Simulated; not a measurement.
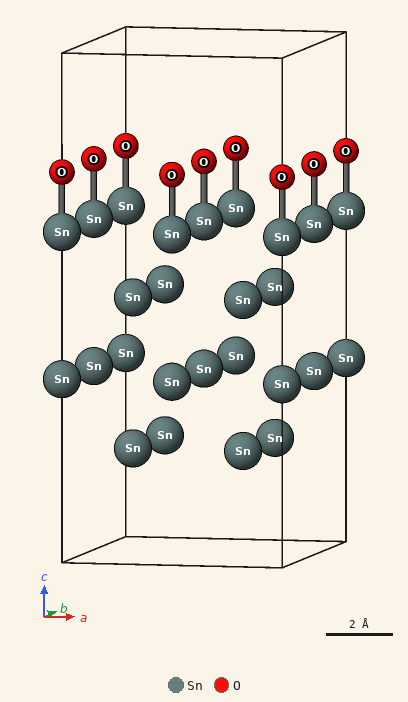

**Figure 1.** The structure (ball-and-stick view of the 2 × 2 repeat of the cell, with the vacuum cut short, seen slightly off an axis).

Run report: Sn4O, single-point calculation

- system: Sn4O (slab, 5 atoms in the cell)
- method: DFT, PBEsol, plane waves, PAW, no spin polarisation

The structure derives from an entry of the Crystallography Open Database.

## The input
```yaml
crystal:
  lattice:
    - [3.4135078676, 0.0, 0.0]
    - [0.3483379192, 3.3956879504, 0.0]
    - [0.0, 0.0, 25.861735772]
  atoms:
    - { symbol: Sn, position: [0.5, 0.5, 0.3286709011] }
    - { symbol: Sn, position: [0.0, 0.0, 0.4171121904] }
    - { symbol: Sn, position: [0.5, 0.5, 0.50788784] }
    - { symbol: Sn, position: [0.0, 0.0, 0.5918670014] }
    - { symbol: O, position: [0.0, 0.0, 0.6629236857] }
basis:
  ecutwfc: 420
kpoints:
  mp_grid: { grid: [6, 6, 1] }
hamiltonian:
  xc: pbesol
scf:
  occupations: { method: gaussian, width: 0.1 }
  convergence: { dr2_threshold: 1.0e-06 }
output:
  forces: true
  eigenvalues: true
efield:
  axis: 3
  dipole_correction: true
  ramp_width: 0.04
```

Launch command:
```bash
dft run input.yaml --threads 1 --pin off --max-ram 2560MiB --backend cpu --events-out ev --progress --plain --runs-dir out
```

## Output
```
Warning: scf.convergence.dr2_threshold = 1e-6 eV is looser than this run's default, which is 1e-7 eV or tighter. The error in the forces grows as the threshold's square root, so leave the key out unless less accurate forces are enough
Engine: dft, x86_64-unknown-linux-gnu
Pseudopotentials: kind: paw
Pseudopotential: Sn, paw, valence charge 14, recommended cutoff 420 eV (normal), Sn.paw
Pseudopotential: O, paw, valence charge 6, recommended cutoff 420 eV (normal), O.paw
Functional definition: PBEsol
  exchange = pbesol_x
  correlation = pbesol_c
Crystal: 5 atoms, lattice volume = 299.769 Å³
Basis set: ecut = 420 eV, 5917 PW (Γ), exchange–correlation on 48×48×360 points (8 copies of the dense FFT grid, shifted against one another)
Bands: 38, of which v1, the nominal top of the filled ones, is band 31 counted from 1 (30 counted from 0)
Symmetry: 4 space group operations
Space group: Cmm2 (ITA 35), of the structure as read, at distance tolerance 6.7e-5 Å
k-points: 13 of 36
Non-local potential: Sn, projectors of the file, l = 0: 2, l = 1: 2, l = 2: 2, l = 3: 2
Non-local potential: O, projectors of the file, l = 0: 2, l = 1: 2, l = 2: 1
PAW form: soft (Blöchl's): semilocal exchange-correlation on the pseudo side does not see the compensation charge
PAW frozen core: Sn, regenerated for the run's functional, and the local potential with it (the file was generated under x = pbe(κ = 0.804, μ = 0.2195149727645171), c = pbe(β = 0.06672455060314922))
PAW frozen core: O, regenerated for the run's functional, and the local potential with it (the file was generated under x = pbe(κ = 0.804, μ = 0.2195149727645171), c = pbe(β = 0.06672455060314922))
PAW one-centre angular grid: Sn, 590 points (default); XC on 64 Gauss nodes
PAW one-centre angular grid: O, 110 points (default); XC on 64 Gauss nodes
Initial density: superposition of atomic densities (neutral atoms: chi_scale 0, normalization atom), corrected by the library's trained network
Initial wavefunctions: pseudopotential atomic-orbital guess
Functional: x = pbesol(κ = 0.804, μ = 0.12345679012345678), c = pbesol(β = 0.046)
SCF iter   1: F=—  HF=-24356.528730 eV  |F-HF|=—  |Δ(HF+E_count)|=         —  Δρ=3.48e-2  dr2=2.36e1  ethr=1.77e-3  p=-0.377 e·Å  D=-2.28e-1 V/Å  ΔV_dip=5.89 eV  dr2_dipole=1.01e1  V_vac-E_F(+/−)=9.74/3.85 eV  ⟨swp⟩=10.3  Hψ=2558  notcnv=0
efield: sawtooth ramp at fractional position 0.9758 (placed from the atoms, in the widest stretch of the axis that holds none; the zero of the levels goes with the place), width 0.0400; the density the first Hamiltonian is built on has a dipole p = -0.377 e·Å; the dipole correction subtracts the counter field D = -2.28e-1 V/Å, which shifts the + side's vacuum level by +5.89 eV against the − side's; the planar-averaged density in the ramp window peaks in size at 5.3e-6 e/Å³
preconditioner: auto → LDOS  [metal: Δε(μ)=0.003 eV  Ē_g=18.027 eV  σ=0.100 eV  W_gap=0.02  n_scr=52 (ndim 8)  ℏωp=16.9 eV  f_vac=0.557  D(μ)=7.58/eV (n_scr^D=52)  β→1.0]
SCF iter   2: F=—  HF=-24356.199198 eV  |F-HF|=—  |Δ(HF+E_count)|=   3.30e-1  Δρ=9.35e-3  dr2=1.13e0  ethr=1.77e-3  p=-0.343 e·Å  D=-2.07e-1 V/Å  ΔV_dip=5.36 eV  dr2_dipole=4.75e-1  V_vac-E_F(+/−)=9.44/4.09 eV  ⟨swp⟩=2.0  Hψ=651  notcnv=0  defer=22
SCF iter   3: F=—  HF=-24356.233665 eV  |F-HF|=—  |Δ(HF+E_count)|=   3.45e-2  Δρ=5.90e-3  dr2=6.19e-1  ethr=1.77e-3  p=-0.334 e·Å  D=-2.02e-1 V/Å  ΔV_dip=5.21 eV  dr2_dipole=2.45e-1  V_vac-E_F(+/−)=9.28/4.07 eV  ⟨swp⟩=1.7  Hψ=492  notcnv=0  defer=22
SCF iter   4: F=—  HF=-24356.223373 eV  |F-HF|=—  |Δ(HF+E_count)|=   1.03e-2  Δρ=3.10e-3  dr2=1.83e-1  ethr=9.99e-4  p=-0.330 e·Å  D=-1.99e-1 V/Å  ΔV_dip=5.15 eV  dr2_dipole=7.49e-2  V_vac-E_F(+/−)=9.22/4.07 eV  ⟨swp⟩=1.1  Hψ=470  notcnv=0  defer=25
SCF iter   5: F=—  HF=-24356.219645 eV  |F-HF|=—  |Δ(HF+E_count)|=   3.73e-3  Δρ=1.37e-3  dr2=4.09e-2  ethr=2.96e-4  p=-0.325 e·Å  D=-1.96e-1 V/Å  ΔV_dip=5.08 eV  dr2_dipole=1.61e-2  V_vac-E_F(+/−)=9.16/4.08 eV  ⟨swp⟩=1.1  Hψ=481  notcnv=0  defer=25
SCF iter   6: F=—  HF=-24356.218028 eV  |F-HF|=—  |Δ(HF+E_count)|=   1.62e-3  Δρ=3.21e-4  dr2=1.51e-3  ethr=6.59e-5  p=-0.323 e·Å  D=-1.95e-1 V/Å  ΔV_dip=5.04 eV  dr2_dipole=5.76e-4  V_vac-E_F(+/−)=9.14/4.09 eV  ⟨swp⟩=1.9  Hψ=582  notcnv=0  defer=24
SCF iter   7: F=—  HF=-24356.217924 eV  |F-HF|=—  |Δ(HF+E_count)|=   1.04e-4  Δρ=1.01e-4  dr2=2.92e-4  ethr=2.43e-6  p=-0.322 e·Å  D=-1.95e-1 V/Å  ΔV_dip=5.03 eV  dr2_dipole=1.15e-4  V_vac-E_F(+/−)=9.13/4.10 eV  ⟨swp⟩=2.0  Hψ=647  notcnv=0  defer=23
SCF iter   8: F=—  HF=-24356.217815 eV  |F-HF|=—  |Δ(HF+E_count)|=   1.09e-4  Δρ=3.29e-5  dr2=1.80e-5  ethr=4.72e-7  p=-0.322 e·Å  D=-1.94e-1 V/Å  ΔV_dip=5.03 eV  dr2_dipole=7.20e-6  V_vac-E_F(+/−)=9.13/4.10 eV  ⟨swp⟩=1.3  Hψ=480  notcnv=0  defer=23
SCF iter   9: F=—  HF=-24356.217815 eV  |F-HF|=—  |Δ(HF+E_count)|=   1.10e-8  Δρ=1.68e-5  dr2=7.47e-6  ethr=2.90e-8  p=-0.322 e·Å  D=-1.94e-1 V/Å  ΔV_dip=5.03 eV  dr2_dipole=3.45e-6  V_vac-E_F(+/−)=9.13/4.10 eV  ⟨swp⟩=2.0  Hψ=587  notcnv=0  defer=23
SCF iter  10: F=-24356.217815 eV  HF=-24356.217815 eV  |F-HF|=1.60e-7  |Δ(HF+E_count)|=   8.50e-8  Δρ=2.79e-6  dr2=1.51e-7  ethr=1.61e-9  p=-0.322 e·Å  D=-1.94e-1 V/Å  ΔV_dip=5.03 eV  dr2_dipole=5.65e-8  V_vac-E_F(+/−)=9.13/4.10 eV  ⟨swp⟩=12.8  Hψ=2441  notcnv=0
SCF 1 converged in 10 iterations: F = -24356.217815 eV  dr2 = 1.51e-7
  greatest PAW one-centre occupation: 0.992 electrons in one spin orbital (limit 2), on the Sn atom at site 3 (counted from 0), in its partial waves of l = 2
```

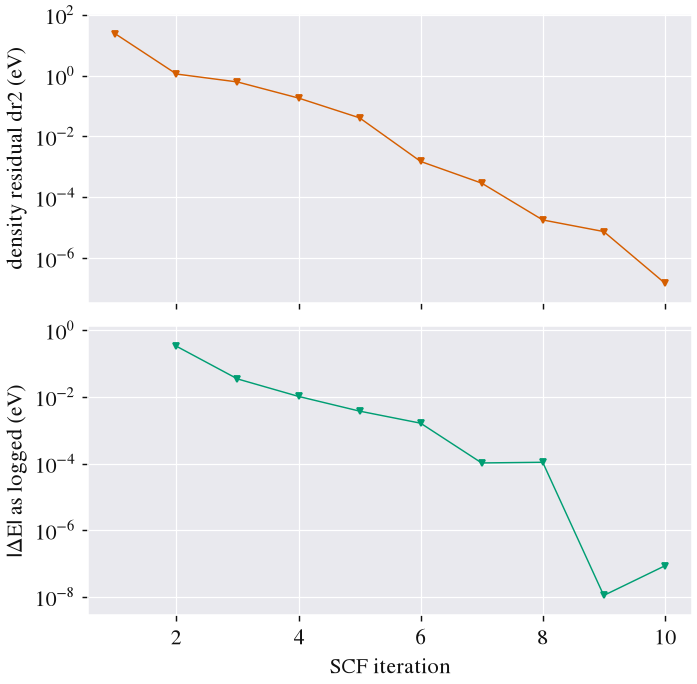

**Figure 2.** Convergence of the self-consistent field: density residual dr2 and size of the energy change against the SCF iteration. The residual falls at every step.

```
SCF converged after 10 iterations
Free energy (F): -24356.217815 eV
Harris-Foulkes:  -24356.217815 eV  (|F-HF|=1.60e-7)
Internal energy: -24356.190987 eV  (E = F + TS)
E sigma→0 (E₀):  -24356.204401 eV
Entropy (-TS):   -0.026828 eV (-5.366 meV/atom)
Fermi energy:    -0.222133 eV
Dipole field:    D = -0.194651 V/Å  (p = -0.322463 e·Å, saw-weighted, corrected)
Work function:   Φ+ = 9.1306 eV   Φ− = 4.0966 eV
Levels:          The Fermi level and band energies are counted from a zero that moves with the ramp; work functions are not
--- Per-component energies (eV) ---
  E_band       = -970.661093
  E_kinetic    = 916.079820
  E_local      = -52266.459480  (includes V_loc(G=0)·N_el)
  E_nonlocal   = -74.004339
  E_hartree    = 26191.278989
  E_xc         = -1588.272748
  E_vxc        = -478.344099  (∫ρ·V_xc dr)
  E_paw        = -16407.189504  (= ΣΔE_a)
  E_vpaw       = -1445.902796  (= ΣTr[D̂ρ^β])
  E_aug_tail   = 0.002282  (compensation charges beyond the density's cutoff)
  E_efield     = 0.031384  (sawtooth field / dipole correction)
  E_vefield    = -4.590456  (∫n·V_field dr)
  E_ewald      = 18871.167963
  E_core_change = 1.174647  (= ΣΔE_core)
  E_smearing   = -0.026828  (= −TS)
  E_closure    = 0.000000  (closes the sum)
  Σ components = -24356.217815   (vs F -24356.217815, Δ=0.00e0)
--- Forces (eV/Å), atoms counted from 1 ---
  atom   1  Sn     0.00000000    -0.00000000     0.19580001
  atom   2  Sn     0.00000000    -0.00000000    -0.15775419
  atom   3  Sn     0.00000000    -0.00000000    -0.08023659
  atom   4  Sn    -0.00000000     0.00000000    -0.03221291
  atom   5  O      0.00000000    -0.00000000     0.07435164
  max |Σ_I F_I| component: 5.20e-5 eV/Å
--- Band table (eV; the first three rows and the last of 13) ---
  k-point 0: bands = ["-21.7701", "-21.7095", "-21.7003", "-21.6873", "-21.6615", "-21.6532", "-21.6381", "-21.6376", "-21.6148", "-21.6032", "-21.5959", "-21.5583", "-21.5467", "-21.5279", "-21.5198", "-21.4785", "-21.2187", "-21.0793", "-20.9435", "-20.9364", "-16.1018", "-11.0826", "-9.9646", "-7.8679", "-5.6085", "-2.7773", "-0.7451", "-0.7401", "-0.6226", "1.6825", "1.9251", "2.3596", "2.9429", "3.5229", "3.6366", "4.4496", "5.1251", "5.2713"]
  k-point 1: bands = ["-21.7481", "-21.6912", "-21.6870", "-21.6814", "-21.6558", "-21.6495", "-21.6439", "-21.6317", "-21.6215", "-21.6063", "-21.5870", "-21.5594", "-21.5487", "-21.5342", "-21.5230", "-21.4885", "-21.1954", "-21.0868", "-20.9541", "-20.9389", "-16.0584", "-10.7064", "-9.5949", "-7.5346", "-5.4228", "-2.5789", "-1.3893", "-1.0832", "-0.6421", "-0.1010", "0.4613", "2.1448", "2.3759", "2.6934", "3.5371", "4.1449", "4.6267", "5.1753"]
  k-point 2: bands = ["-21.7217", "-21.6865", "-21.6755", "-21.6655", "-21.6612", "-21.6492", "-21.6339", "-21.6223", "-21.6104", "-21.5965", "-21.5919", "-21.5524", "-21.5484", "-21.5272", "-21.5231", "-21.5017", "-21.1494", "-21.0997", "-20.9804", "-20.9385", "-15.9697", "-9.5812", "-8.5069", "-6.6758", "-5.6592", "-3.3603", "-3.2629", "-2.0226", "-1.6578", "-0.6094", "-0.5750", "0.6931", "1.6702", "3.2343", "3.4933", "4.2860", "4.6236", "5.1568"]
  k-point 12: bands = ["-21.7464", "-21.7330", "-21.7231", "-21.6746", "-21.6565", "-21.6544", "-21.6510", "-21.5949", "-21.5640", "-21.5451", "-21.5327", "-21.5148", "-21.5001", "-21.4983", "-21.4922", "-21.4809", "-21.1602", "-21.0261", "-20.9813", "-20.9653", "-15.7855", "-5.8155", "-5.1612", "-4.4706", "-4.3451", "-4.0792", "-3.2308", "-3.0651", "-2.2850", "-1.7026", "-1.3995", "-1.1645", "-0.2981", "0.0440", "0.4919", "0.6931", "1.5941", "1.8083"]
```

## Results in brief

```csv
quantity,value
outcome,converged
electrons treated,62
free energy,−24356.2178 eV
Fermi energy,−0.222 eV
gap on the k-point mesh,none (metallic)
largest force (length of the vector),0.196 eV/Å
hardware,"1 thread of Intel Xeon @ 2.50GHz (Skylake/Cascade Lake), 189 GiB of memory available, shared host"
wall time,29 s
peak memory,0.47 GiB
```

## Notes

Settings chosen away from the usual ones: scf.convergence.dr2_threshold set to 1e-06; kpoints.mp_grid.grid set to [6, 6, 1] (from [9, 9, 1]). These settings are looser than, or depart from, a standard set-up, so the numbers are not reference values for this system. Warnings of the run: the SCF threshold is loose for the printed forces.
